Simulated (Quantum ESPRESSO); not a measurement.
The system is BAs, space group F-43m.

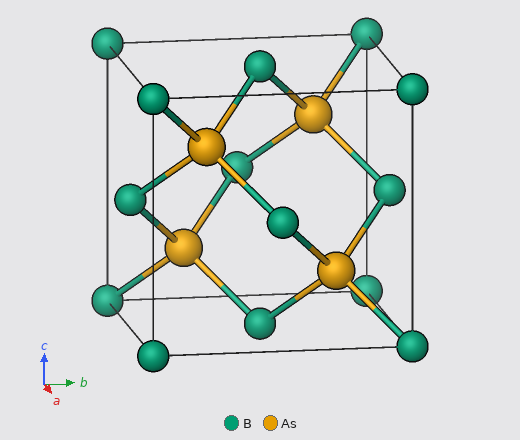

The structure (boron teal, arsenic orange). Bonds to atoms that aren't drawn are left out. Some periodic images of atoms are drawn too.

```
B As
1.0
     0.00000    2.38850    2.38850
     2.38850    0.00000    2.38850
     2.38850    2.38850    0.00000
B As
1 1
Direct
  0.00000 0.00000 0.00000
  0.75000 0.75000 0.75000
```

Method: DFT LDA, scalar-relativistic, plane waves, PseudoDojo norm-conserving pseudopotentials (Quantum ESPRESSO 7.5). Run with cutoff 80 Ry, 10×10×10 k-mesh, fixed occupations, response threshold 1.00e-16, field response on, q point (0, 0, 0). The relaxation-time mobilities include in-scattering, computed again from the inputs after a first pass without it. Two models stand side by side: the polaron model dresses the carrier and counts polar modes alone, while the relaxation-time model keeps the bare mass and adds acoustic and impurity scattering, so their mobilities need not agree. Hellwarth's formula also reads low where kT is well under the phonon energy, by about 3kT/2ħω. Semilocal functionals usually give gaps that are too small, and light masses that are too light along with them.

Normalised displacements of the dynamical-matrix file; no sum rule.

Q: Predict the vibrational modes at Γ.

2 atoms give 6 modes, of which three are translations at zero and 3 are optical. In the optical mode the centre of mass rests, so B takes the share M(As)/(M(B) + M(As)) = 87 % of the kinetic energy. The highest mode in this list at Γ lies at 680.7 cm⁻¹.

The modes at Γ (shares of kinetic energy by element, %):

| mode | frequency (cm⁻¹) | symmetry | B % | As % |
| --- | --- | --- | --- | --- |
| 1 | 4.7 | T_2 G_15 P_4 I+R | 13 | 87 |
| 2 | 4.7 | T_2 G_15 P_4 I+R | 13 | 87 |
| 3 | 4.7 | T_2 G_15 P_4 I+R | 13 | 87 |
| 4 | 680.7 | T_2 G_15 P_4 I+R | 87 | 13 |
| 5 | 680.7 | T_2 G_15 P_4 I+R | 87 | 13 |
| 6 | 680.7 | T_2 G_15 P_4 I+R | 87 | 13 |

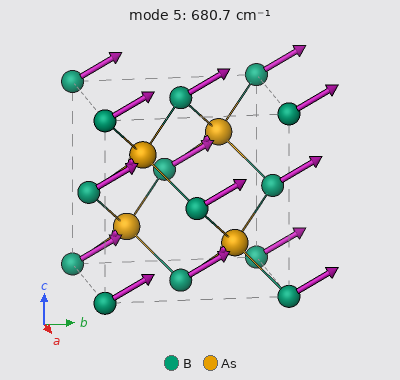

Displacement patterns of mode 5 at Γ; arrows are exaggerated.

Wall times in the study that this comes from, which may hold more runs than are used here (BAs, 2 atoms), on shared hosts:

| program | run | level | k-mesh | cutoff | dense mesh | hardware | runs | wall time |
| --- | --- | --- | --- | --- | --- | --- | --- | --- |
| Quantum ESPRESSO's pw.x | SCF | LDA | 6×6×6 to 10×10×10 | 40 Ry to 80 Ry | – | 8 MPI ranks of Arm Neoverse V1 | 9 | 1.6 to 4.8 s each |
| Quantum ESPRESSO's pw.x | states at fixed density | LDA | 20×20×20 to 24×24×24 | 40 Ry to 80 Ry | 20×20×20 to 24×24×24 | 8 MPI ranks of Arm Neoverse V1 | 4 | 5.7 to 20 s each |
| Quantum ESPRESSO's pw.x | bands at fixed density | LDA | – | 40 Ry to 80 Ry | – | 8 MPI ranks of Arm Neoverse V1 | 15 | 1.1 to 7.4 s each |
| Quantum ESPRESSO's pw.x | relaxation of atoms | LDA | 8×8×8 | 80 Ry | – | 8 MPI ranks of Arm Neoverse V1 | 2 | 11 to 13 s each |
| Quantum ESPRESSO's ph.x | phonons by linear response | LDA | 10×10×10 | 80 Ry | – | 8 MPI ranks of Arm Neoverse V1 | 1 | 70 s |
| Quantum ESPRESSO's dynmat.x | zone-centre modes, IR and Raman | LDA | 10×10×10 | 80 Ry | – | 1 thread of Arm Neoverse V1 | 2 | 0.45 s each |
| Quantum ESPRESSO's pw.x | SCF | PBE | 8×8×8 to 10×10×10 | 45 Ry to 80 Ry | – | 8 MPI ranks of Arm Neoverse V1 | 6 | 2 to 5.1 s each |
| Quantum ESPRESSO's pw.x | states at fixed density | PBE | 20×20×20 | 45 Ry to 80 Ry | 20×20×20 | 8 MPI ranks of Arm Neoverse V1 | 2 | 4.3 to 13 s each |
| Quantum ESPRESSO's pw.x | bands at fixed density | PBE | – | 45 Ry to 80 Ry | – | 8 MPI ranks of Arm Neoverse V1 | 10 | 1.2 to 7.3 s each |
| Quantum ESPRESSO's pw.x | relaxation of atoms | PBE | 8×8×8 | 80 Ry | – | 8 MPI ranks of Arm Neoverse V1 | 2 | 12 to 14 s each |
| Quantum ESPRESSO's pw.x | SCF | PBEsol | 8×8×8 to 10×10×10 | 80 Ry | – | 8 MPI ranks of Arm Neoverse V1 | 5 | 2.8 to 5 s each |
| Quantum ESPRESSO's pw.x | states at fixed density | PBEsol | 20×20×20 | 80 Ry | 20×20×20 | 8 MPI ranks of Arm Neoverse V1 | 1 | 13 s |
| Quantum ESPRESSO's pw.x | bands at fixed density | PBEsol | – | 80 Ry | – | 8 MPI ranks of Arm Neoverse V1 | 8 | 1.1 to 7.5 s each |
| Quantum ESPRESSO's pw.x | relaxation of atoms | PBEsol | 8×8×8 | 80 Ry | – | 8 MPI ranks of Arm Neoverse V1 | 2 | 12 to 14 s each |
| Quantum ESPRESSO's pw.x | SCF | PBE, spin-orbit | 10×10×10 | 80 Ry | – | 8 MPI ranks of Arm Neoverse V1 | 1 | 14 s |
| Quantum ESPRESSO's pw.x | states at fixed density | PBE, spin-orbit | 18×18×18 | 80 Ry | 18×18×18 | 8 MPI ranks of Arm Neoverse V1 | 1 | 44 s |
| Quantum ESPRESSO's pw.x | bands at fixed density | PBE, spin-orbit | – | 80 Ry | – | 8 MPI ranks of Arm Neoverse V1 | 3 | 6.5 to 32 s each |
| Quantum ESPRESSO's pw.x | cell relaxation | LDA | 10×10×10 | 80 Ry | – | 8 MPI ranks of Arm Neoverse V1 | 1 | 14 s |
| Quantum ESPRESSO's pw.x | SCF (altered settings) | LDA | 10×10×10 | 20 Ry | – | 8 MPI ranks of Arm Neoverse V1 | 1 | 1.1 s |
| Quantum ESPRESSO's pw.x | states at fixed density (altered settings) | LDA | 20×20×20 | 20 Ry | 20×20×20 | 8 MPI ranks of Arm Neoverse V1 | 1 | 1.7 s |
| Quantum ESPRESSO's pw.x | bands at fixed density (altered settings) | LDA | – | 20 Ry | – | 8 MPI ranks of Arm Neoverse V1 | 1 | 1.1 s |

Each time is that of one step. Some steps read the files of earlier runs, which need not all be listed here.

[Launcher and loader lines and one remark on files are left out of these logs.]

[Logs are printed without paths, hosts, clocks, repeated set-up lines and the standing remarks that a program may print on its own settings, such as how far it seeks lower states.]

[Hosts, paths, dates, database ids (printed as entryN), source tags and the programs' standing remarks are cut or masked in the printed files.]
